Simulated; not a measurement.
# Single-point calculation of GdAlNi₄ (part 1 of 3)

- system: GdAlNi₄ (Cmmm, 24 atoms in the cell)
- method: DFT r2SCAN, scalar-relativistic, plane waves, PAW, spin-polarised

The structure derives from a Materials Project entry. It belongs to a series of runs on one base structure; here: the perfect crystal in a cell of 24 atoms. Figures and captions count atoms from 1; the log counts them from 0 in places.

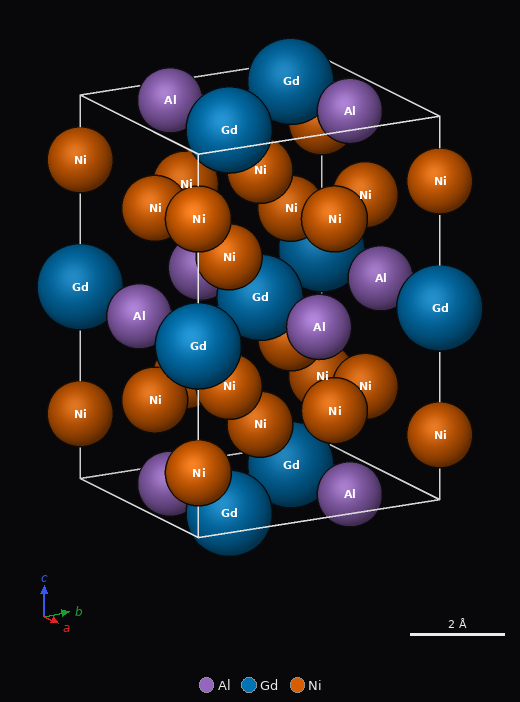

The structure (spheres-only view of the cell of the calculation, seen slightly off an axis). An atom can appear more than once, as a periodic image.

**Results in brief**

| quantity | value |
| --- | --- |
| outcome | converged |
| space group (tolerance 0.01 Å) | Cmmm (65) |
| electrons treated | 372 |
| free energy | −133082.3811 eV |
| Fermi energy | 15.631 eV |
| gap on the k-point mesh | none (metallic) |
| net moment of the cell | 28.50 μB |
| integrated absolute moment | 30.88 μB |
| pressure | 0.05 GPa |
| largest force (length of the vector) | 0.001 eV/Å |
| hardware | 8 threads of Arm Neoverse V2, 24 GiB of memory available, shared host |
| wall time | 1.9 min (CPU time 14 min) |
| peak memory | 5 GiB |

**Notes**

The electronic state found may not be the lowest one. The program warns: the state was not tested for a lower one.

**The input**
```yaml
crystal:
  lattice:
    - [4.9985733415, 0.0, -3.9861790513]
    - [-4.9985733415, 0.0, -3.9861790513]
    - [0.0, 8.3990779339, 0.0]
  atoms:
    - { symbol: Al, position: [0.5, 0.0, 0.5] }
    - { symbol: Al, position: [0.75, 0.75, 0.0] }
    - { symbol: Al, position: [0.25, 0.25, 0.0] }
    - { symbol: Al, position: [0.0, 0.5, 0.5] }
    - { symbol: Gd, position: [0.5, 0.5, 0.5], spin: 7.75 }
    - { symbol: Gd, position: [0.75, 0.25, 0.0], spin: 7.75 }
    - { symbol: Gd, position: [0.25, 0.75, 0.0], spin: 7.75 }
    - { symbol: Gd, position: [0.0, 0.0, 0.5], spin: 7.75 }
    - { symbol: Ni, position: [0.5, 0.5, 0.8310331916] }
    - { symbol: Ni, position: [0.75, 0.25, 0.3310331916] }
    - { symbol: Ni, position: [0.25, 0.75, 0.3310331916] }
    - { symbol: Ni, position: [0.0, 0.0, 0.8310331916] }
    - { symbol: Ni, position: [0.5, 0.5, 0.1689668084] }
    - { symbol: Ni, position: [0.75, 0.25, 0.6689668084] }
    - { symbol: Ni, position: [0.25, 0.75, 0.6689668084] }
    - { symbol: Ni, position: [0.0, 0.0, 0.1689668084] }
    - { symbol: Ni, position: [0.125, 0.375, 0.75] }
    - { symbol: Ni, position: [0.375, 0.125, 0.25] }
    - { symbol: Ni, position: [0.875, 0.625, 0.25] }
    - { symbol: Ni, position: [0.625, 0.875, 0.75] }
    - { symbol: Ni, position: [0.125, 0.375, 0.25] }
    - { symbol: Ni, position: [0.375, 0.125, 0.75] }
    - { symbol: Ni, position: [0.875, 0.625, 0.75] }
    - { symbol: Ni, position: [0.625, 0.875, 0.25] }
basis:
  ecutwfc: 500
  xc_grid: 3
kpoints:
  mp_grid: { grid: [4, 4, 3], shift: [0.5, 0.5, 0.0] }
hamiltonian:
  xc: r2scan
scf:
  occupations: { method: gaussian, width: 0.05 }
  lower_state_search: "off"
output:
  forces: true
  stress: true
  eigenvalues: true
  populations: true
  hubbard: { sites: [{ species: Gd, l: f }] }
magnetization:
  spin_polarized: true
```

Command:
```bash
dft run input.yaml --threads 8 --pin off --max-ram 14336MiB --backend cpu --events-out ev --progress --plain --runs-dir out
```

**What the program printed**
```
Gd: projections on atomic orbitals take those of the free atom [Kr 4d10] 4f7 5s2 5p6 5d1 6s2, of charge +0.00 (hamiltonian.pseudopotentials.projection_atoms); the dataset's partial waves leave at most 2.5e-4 of an orbital's norm unspanned inside its sphere
Engine: dft, aarch64-unknown-linux-gnu
Pseudopotentials: kind: paw
Pseudopotential: Al, paw, valence charge 3, recommended cutoff 500 eV (meta_gga), Al.paw
Pseudopotential: Gd, paw, valence charge 18, recommended cutoff 500 eV (meta_gga), Gd.paw
Pseudopotential: Ni, paw, valence charge 18, recommended cutoff 500 eV (meta_gga), Ni.paw
Functional definition: r2SCAN
  parameter k0 = 0.174
  parameter k1 = 0.065
  parameter a1 = 4.9479
  exchange = r2scan_x(k0 = k0, k1 = k1, a1 = a1)
  correlation = r2scan_c
Crystal: 24 atoms, lattice volume = 334.707 Å³
Basis set: ecut = 500 eV, 8531 PW (Γ), exchange–correlation on 144×144×192 points (27 copies of the dense FFT grid, shifted against one another)
Bands: 242, of which v1, the nominal top of the filled ones, is band 186 counted from 1 (185 counted from 0)
Symmetry: 32 space group operations
Space group: Cmmm (ITA 65), of the structure as read, at distance tolerance 6.9e-5 Å
Magnetic group: BNS 65.481 (UNI 579), of the structure as read, at distance tolerance 6.9e-5 Å
k-points: 12 of 48
Non-local potential: Al, projectors of the file, l = 0: 2, l = 1: 2, l = 2: 1
Non-local potential: Gd, projectors of the file, l = 0: 3, l = 1: 2, l = 2: 2, l = 3: 3
Non-local potential: Ni, projectors of the file, l = 0: 3, l = 1: 2, l = 2: 3, l = 3: 1
PAW form: soft (Blöchl's): semilocal exchange-correlation on the pseudo side does not see the compensation charge
PAW frozen core: Al, regenerated for the run's functional (the file was generated under x = pbe(κ = 0.804, μ = 0.2195149727645171), c = pbe(β = 0.06672455060314922))
PAW frozen core: Gd, regenerated for the run's functional (the file was generated under x = pbe(κ = 0.804, μ = 0.2195149727645171), c = pbe(β = 0.06672455060314922))
PAW frozen core: Ni, regenerated for the run's functional (the file was generated under x = pbe(κ = 0.804, μ = 0.2195149727645171), c = pbe(β = 0.06672455060314922))
PAW one-centre angular grid: Al, 302 points (default); XC on 160 Gauss nodes
PAW one-centre angular grid: Gd, 2702 points (default); XC on 224 Gauss nodes
PAW one-centre angular grid: Ni, 590 points (default); XC on 160 Gauss nodes
Initial density: superposition of atomic densities (chi_scale 0.1, normalization cell, long waves kept (reshape's long-wave potential 0.00 eV rms))
Starting moments: Σ|m| = 31 μB on 4 of 24 sites
Initial wavefunctions: pseudopotential atomic-orbital guess
Functional: x = r2scan, c = r2scan; τ floored in thin density (d = 2e-4 eV/Å³)
iter 1 solved again at ethr=2.81e-3 eV; its pass at ethr=3.10e-3 eV (dr2=1.05e1 eV) is discarded
SCF iter   1: F=-133074.047943 eV  HF=-133061.083842 eV  |F-HF|=1.30e1  |Δ(HF+E_count)|=         —  Δρ=1.69e-1 (↑1.38e-1 ↓1.69e-1)  dr2=1.05e1  dr2_τ=2.24e0  dr2_m=7.08e1  M=29.677 μB ∫|m|=31.768 μB  β_m=1.00  ethr=2.81e-3  ⟨swp⟩=2.1  Hψ=29181  notcnv=0
preconditioner: auto → Kerker (q_TF=auto, 2.777 Å⁻¹)  [metal: Δε(μ)=0.019 eV  Ē_g=8.174 eV  σ=0.050 eV  W_gap=0.21  n_scr=120 (ndim 8)  ℏωp=31.2 eV  f_vac=0.000  D(μ)=15.10/eV (n_scr^D=120)]
spin=Collinear: Kerker preconditioning applied to the charge; magnetization (m = ρ↑ − ρ↓) channel mixes plain (no charge-response kernel on spin).
SCF iter   2: F=-133076.242454 eV  HF=-133045.533643 eV  |F-HF|=3.07e1  |Δ(HF+E_count)|=    1.56e1  Δρ=3.03e-2 (↑2.41e-2 ↓3.03e-2)  dr2=7.70e0  dr2_τ=2.26e-1  dr2_m=8.66e-1  M=29.005 μB ∫|m|=30.527 μB  β_m=0.30  ethr=2.81e-3  ⟨swp⟩=3.4  Hψ=12884  notcnv=0  defer=39  κ⁻¹=1.0e0(r=1)
SCF iter   3: F=-133079.502331 eV  HF=-133061.958612 eV  |F-HF|=1.75e1  |Δ(HF+E_count)|=    1.64e1  Δρ=2.02e-2 (↑1.52e-2 ↓2.02e-2)  dr2=4.26e0  dr2_τ=2.11e-2  dr2_m=3.85e-1  M=28.946 μB ∫|m|=30.599 μB  β_m=0.30  ethr=2.07e-3  ⟨swp⟩=2.8  Hψ=10481  notcnv=0  defer=812  κ⁻¹=5.4e-2(r=2)
SCF iter   4: F=-133081.559249 eV  HF=-133072.321476 eV  |F-HF|=9.24e0  |Δ(HF+E_count)|=    1.04e1  Δρ=1.19e-2 (↑9.57e-3 ↓1.19e-2)  dr2=6.13e-1  dr2_τ=1.32e-2  dr2_m=2.34e-1  M=28.924 μB ∫|m|=30.670 μB  β_m=1.00  ethr=1.15e-3  ⟨swp⟩=3.4  Hψ=10215  notcnv=0  defer=815  κ⁻¹=1.8e-2(r=3)
SCF iter   5: F=-133081.806803 eV  HF=-133075.884370 eV  |F-HF|=5.92e0  |Δ(HF+E_count)|=    3.56e0  Δρ=3.46e-3 (↑3.32e-3 ↓3.46e-3)  dr2=2.65e-1  dr2_τ=1.82e-3  dr2_m=1.42e-3  M=28.803 μB ∫|m|=30.428 μB  β_m=0.30  ethr=1.65e-4  ⟨swp⟩=3.1  Hψ=10871  notcnv=0  defer=833  κ⁻¹=7.6e-3(r=4)
SCF iter   6: F=-133082.054905 eV  HF=-133079.028469 eV  |F-HF|=3.03e0  |Δ(HF+E_count)|=    3.14e0  Δρ=6.24e-3 (↑6.24e-3 ↓6.16e-3)  dr2=2.91e-1  dr2_τ=5.21e-3  dr2_m=7.41e-3  M=28.746 μB ∫|m|=30.516 μB  β_m=1.00  ethr=7.12e-5  ⟨swp⟩=3.0  Hψ=9351  notcnv=0  defer=833  κ⁻¹=1.7e-3(r=5)
SCF iter   7: F=-133082.207300 eV  HF=-133080.836468 eV  |F-HF|=1.37e0  |Δ(HF+E_count)|=    1.81e0  Δρ=4.07e-3 (↑4.07e-3 ↓3.79e-3)  dr2=1.70e-1  dr2_τ=2.40e-3  dr2_m=1.29e-3  M=28.662 μB ∫|m|=30.483 μB  β_m=1.00  ethr=7.12e-5  ⟨swp⟩=3.2  Hψ=11197  notcnv=0  defer=822  κ⁻¹=2.2e-5(r=6)
SCF iter   8: F=-133082.304592 eV  HF=-133081.646725 eV  |F-HF|=6.58e-1  |Δ(HF+E_count)|=   8.10e-1  Δρ=2.44e-3 (↑2.44e-3 ↓1.97e-3)  dr2=6.22e-2  dr2_τ=1.14e-3  dr2_m=1.06e-3  M=28.633 μB ∫|m|=30.489 μB  β_m=1.00  ethr=4.58e-5  ⟨swp⟩=2.6  Hψ=9023  notcnv=0  defer=822  κ⁻¹=1.9e-5(r=7)
SCF iter   9: F=-133082.341969 eV  HF=-133081.976215 eV  |F-HF|=3.66e-1  |Δ(HF+E_count)|=   3.29e-1  Δρ=1.85e-3 (↑1.85e-3 ↓1.64e-3)  dr2=3.15e-2  dr2_τ=5.80e-4  dr2_m=3.57e-4  M=28.643 μB ∫|m|=30.482 μB  β_m=1.00  ethr=1.67e-5  ⟨swp⟩=2.7  Hψ=9620  notcnv=0  defer=822  κ⁻¹=3.9e-6(r=8)
SCF iter  10: F=-133082.356311 eV  HF=-133082.181767 eV  |F-HF|=1.75e-1  |Δ(HF+E_count)|=   2.06e-1  Δρ=1.79e-3 (↑1.59e-3 ↓1.79e-3)  dr2=2.80e-2  dr2_τ=2.19e-4  dr2_m=2.20e-4  M=28.638 μB ∫|m|=30.503 μB  β_m=1.20  ethr=8.47e-6  ⟨swp⟩=2.1  Hψ=7434  notcnv=0  defer=822
Mixer restart at iter 10: flushing history
spin-set hold released at iteration 10 (site moments contracting): the magnetisation degrees of freedom join the quasi-Newton model from the next iteration; the mixer history was flushed
SCF iter  11: F=-133082.373509 eV  HF=-133082.282407 eV  |F-HF|=9.11e-2  |Δ(HF+E_count)|=   1.01e-1  Δρ=6.74e-4 (↑4.87e-4 ↓6.74e-4)  dr2=3.48e-3  dr2_τ=1.14e-4  dr2_m=2.27e-4  M=28.622 μB ∫|m|=30.539 μB  β_m=1.20  ethr=7.53e-6  ⟨swp⟩=2.3  Hψ=8573  notcnv=0  defer=822  κ⁻¹=1.0e0(r=1)
SCF iter  12: F=-133082.374336 eV  HF=-133082.350080 eV  |F-HF|=2.43e-2  |Δ(HF+E_count)|=   6.77e-2  Δρ=8.49e-4 (↑7.86e-4 ↓8.49e-4)  dr2=7.71e-3  dr2_τ=3.92e-5  dr2_m=3.12e-5  M=28.613 μB ∫|m|=30.574 μB  β_m=1.20  ethr=9.35e-7  ⟨swp⟩=2.5  Hψ=9468  notcnv=0  defer=822  κ⁻¹=1.7e-2(r=2)
SCF iter  13: F=-133082.379061 eV  HF=-133082.376747 eV  |F-HF|=2.31e-3  |Δ(HF+E_count)|=   2.67e-2  Δρ=3.73e-4 (↑2.65e-4 ↓3.73e-4)  dr2=1.44e-3  dr2_τ=4.45e-6  dr2_m=2.90e-5  M=28.596 μB ∫|m|=30.621 μB  β_m=1.20  ethr=9.35e-7  ⟨swp⟩=2.4  Hψ=8716  notcnv=0  defer=822  κ⁻¹=4.2e-3(r=3)
SCF iter  14: F=-133082.379868 eV  HF=-133082.377714 eV  |F-HF|=2.15e-3  |Δ(HF+E_count)|=   9.67e-4  Δρ=3.73e-4 (↑3.73e-4 ↓2.29e-4)  dr2=5.72e-4  dr2_τ=3.62e-6  dr2_m=3.37e-5  M=28.575 μB ∫|m|=30.679 μB  β_m=1.20  ethr=3.87e-7  ⟨swp⟩=2.0  Hψ=8979  notcnv=0  defer=822  κ⁻¹=2.4e-3(r=4)
SCF iter  15: F=-133082.379683 eV  HF=-133082.378066 eV  |F-HF|=1.62e-3  |Δ(HF+E_count)|=   3.52e-4  Δρ=4.49e-4 (↑4.49e-4 ↓2.91e-4)  dr2=1.29e-3  dr2_τ=3.91e-6  dr2_m=2.32e-5  M=28.553 μB ∫|m|=30.739 μB  β_m=1.20  ethr=1.54e-7  ⟨swp⟩=2.0  Hψ=9341  notcnv=0  defer=822  κ⁻¹=7.4e-4(r=5)
SCF iter  16: F=-133082.380313 eV  HF=-133082.380243 eV  |F-HF|=7.08e-5  |Δ(HF+E_count)|=   2.18e-3  Δρ=2.11e-4 (↑2.11e-4 ↓7.63e-5)  dr2=2.31e-4  dr2_τ=3.56e-7  dr2_m=1.74e-5  M=28.549 μB ∫|m|=30.749 μB  β_m=1.20  ethr=1.54e-7  ⟨swp⟩=2.0  Hψ=8524  notcnv=0  defer=822  κ⁻¹=9.9e-5(r=6)
SCF iter  17: F=-133082.380441 eV  HF=-133082.380270 eV  |F-HF|=1.71e-4  |Δ(HF+E_count)|=   2.74e-5  Δρ=1.25e-4 (↑1.25e-4 ↓3.26e-5)  dr2=6.69e-5  dr2_τ=2.52e-7  dr2_m=9.37e-6  M=28.539 μB ∫|m|=30.776 μB  β_m=1.20  ethr=6.22e-8  ⟨swp⟩=2.0  Hψ=8176  notcnv=0  defer=822  κ⁻¹=5.2e-5(r=7)
SCF iter  18: F=-133082.381042 eV  HF=-133082.380901 eV  |F-HF|=1.41e-4  |Δ(HF+E_count)|=   6.31e-4  Δρ=6.30e-5 (↑2.90e-5 ↓6.30e-5)  dr2=1.71e-5  dr2_τ=1.49e-7  dr2_m=1.87e-6  M=28.525 μB ∫|m|=30.815 μB  β_m=1.20  ethr=1.80e-8  ⟨swp⟩=2.2  Hψ=9292  notcnv=0  defer=822  κ⁻¹=8.7e-6(r=8)
SCF iter  19: F=-133082.381060 eV  HF=-133082.380950 eV  |F-HF|=1.10e-4  |Δ(HF+E_count)|=   4.96e-5  Δρ=5.34e-5 (↑5.34e-5 ↓1.66e-5)  dr2=7.76e-6  dr2_τ=1.17e-7  dr2_m=1.80e-6  M=28.519 μB ∫|m|=30.831 μB  β_m=1.20  ethr=4.60e-9  ⟨swp⟩=2.0  Hψ=9041  notcnv=0  defer=822  κ⁻¹=2.1e-5(r=8)
SCF iter  20: F=-133082.381066 eV  HF=-133082.381059 eV  |F-HF|=6.94e-6  |Δ(HF+E_count)|=   1.09e-4  Δρ=6.62e-5 (↑6.62e-5 ↓3.83e-5)  dr2=2.36e-5  dr2_τ=3.06e-8  dr2_m=7.60e-7  M=28.512 μB ∫|m|=30.848 μB  β_m=1.20  ethr=2.09e-9  ⟨swp⟩=2.0  Hψ=9465  notcnv=0  defer=822  κ⁻¹=1.2e-5(r=8)
SCF iter  21: F=-133082.381079 eV  HF=-133082.381073 eV  |F-HF|=5.89e-6  |Δ(HF+E_count)|=   1.36e-5  Δρ=1.06e-5 (↑8.25e-6 ↓1.06e-5)  dr2=1.63e-7  dr2_τ=3.22e-9  dr2_m=2.21e-7  M=28.510 μB ∫|m|=30.853 μB  β_m=1.20  ethr=2.09e-9  ⟨swp⟩=2.0  Hψ=9191  notcnv=0  defer=822  κ⁻¹=4.6e-6(r=8)
SCF iter  22: F=-133082.381080 eV  HF=-133082.381079 eV  |F-HF|=1.14e-6  |Δ(HF+E_count)|=   6.58e-6  Δρ=5.95e-6 (↑5.95e-6 ↓4.39e-6)  dr2=8.39e-8  dr2_τ=7.43e-10  dr2_m=5.87e-8  M=28.507 μB ∫|m|=30.861 μB  β_m=1.20  ethr=2.69e-11  ⟨swp⟩=12.4  Hψ=34329  notcnv=0  κ⁻¹=1.5e-5(r=8)
SCF iter  23: F=-133082.381081 eV  HF=-133082.381079 eV  |F-HF|=1.26e-6  |Δ(HF+E_count)|=   1.98e-7  Δρ=4.30e-6 (↑4.30e-6 ↓2.26e-6)  dr2=6.92e-8  dr2_τ=1.45e-9  dr2_m=1.80e-8  M=28.505 μB ∫|m|=30.864 μB  β_m=1.20  ethr=2.26e-11  ⟨swp⟩=5.9  Hψ=24943  notcnv=0  κ⁻¹=8.8e-6(r=8)
SCF iter  24: F=-133082.381081 eV  HF=-133082.381080 eV  |F-HF|=7.89e-7  |Δ(HF+E_count)|=   6.19e-7  Δρ=2.30e-6 (↑1.41e-6 ↓2.30e-6)  dr2=9.36e-9  dr2_τ=5.99e-10  dr2_m=8.62e-9  M=28.505 μB ∫|m|=30.865 μB  β_m=1.20  ethr=1.86e-11  ⟨swp⟩=4.8  Hψ=19508  notcnv=0  κ⁻¹=9.5e-6(r=8)
SCF iter  25: F=-133082.381081 eV  HF=-133082.381081 eV  |F-HF|=1.00e-7  |Δ(HF+E_count)|=   7.71e-7  Δρ=1.69e-6 (↑1.11e-6 ↓1.69e-6)  dr2=5.38e-9  dr2_τ=7.87e-11  dr2_m=4.16e-9  M=28.505 μB ∫|m|=30.866 μB  β_m=1.20  ethr=2.52e-12  ⟨swp⟩=4.2  Hψ=18959  notcnv=0  κ⁻¹=3.1e-6(r=8)
SCF iter  26: F=-133082.381081 eV  HF=-133082.381081 eV  |F-HF|=4.99e-8  |Δ(HF+E_count)|=   7.90e-8  Δρ=9.70e-7 (↑9.70e-7 ↓9.14e-7)  dr2=2.97e-9  dr2_τ=3.49e-11  dr2_m=1.81e-9  M=28.504 μB ∫|m|=30.867 μB  ethr=1.45e-12  ⟨swp⟩=4.7  Hψ=20388  notcnv=0
SCF 1 converged in 26 iterations: F = -133082.381081 eV  dr2 = 2.97e-9
  greatest PAW one-centre occupation: 1.001 electrons in one spin orbital (limit 2), on the Ni atom at site 15 (counted from 0), in its partial waves of l = 1
```
